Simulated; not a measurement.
# Relaxation around Pb on the Ag site in AgCl

Pb on the Ag site in AgCl, a crystal with space group Fm3̄m: neutral, in a supercell of 54 atoms whose total spin moment was set to 1 μB. The atoms were relaxed with r²SCAN.

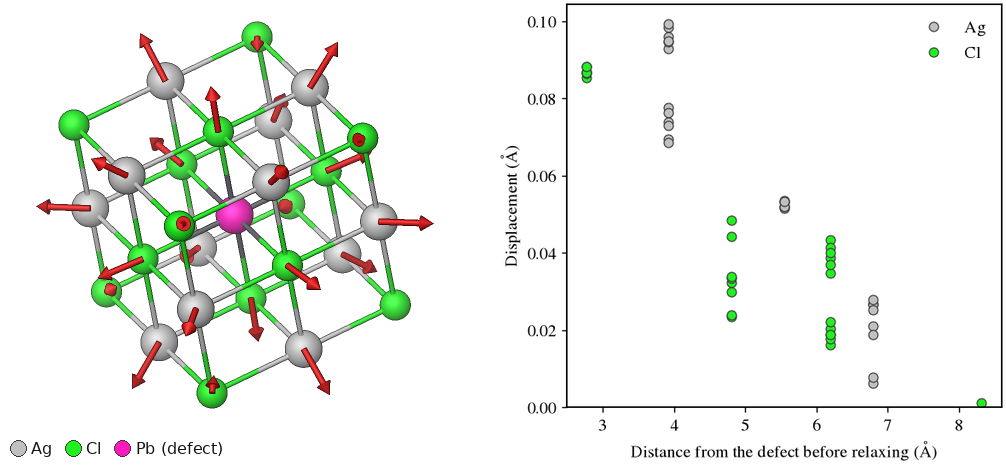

Left: the surroundings of the defect before relaxing, with arrows 15 times as long as the displacements. Right: how far each other atom moves.

The nearest neighbours of the Pb atom are six Cl. Their distance from it grows from 2.77 to 2.86 Å on average. The largest displacement of another atom is 0.10 Å; beyond 5.9 Å, half the shortest distance between a defect and its periodic image, no atom moves by more than 0.05 Å.

Measured cost: 8.4 min on 8 threads of Arm Neoverse N1, shared host (relaxation of atoms, r2SCAN, spin-polarised, Ag26PbCl27, 54 atoms, k-mesh 1×1×1, cutoff 500 eV).
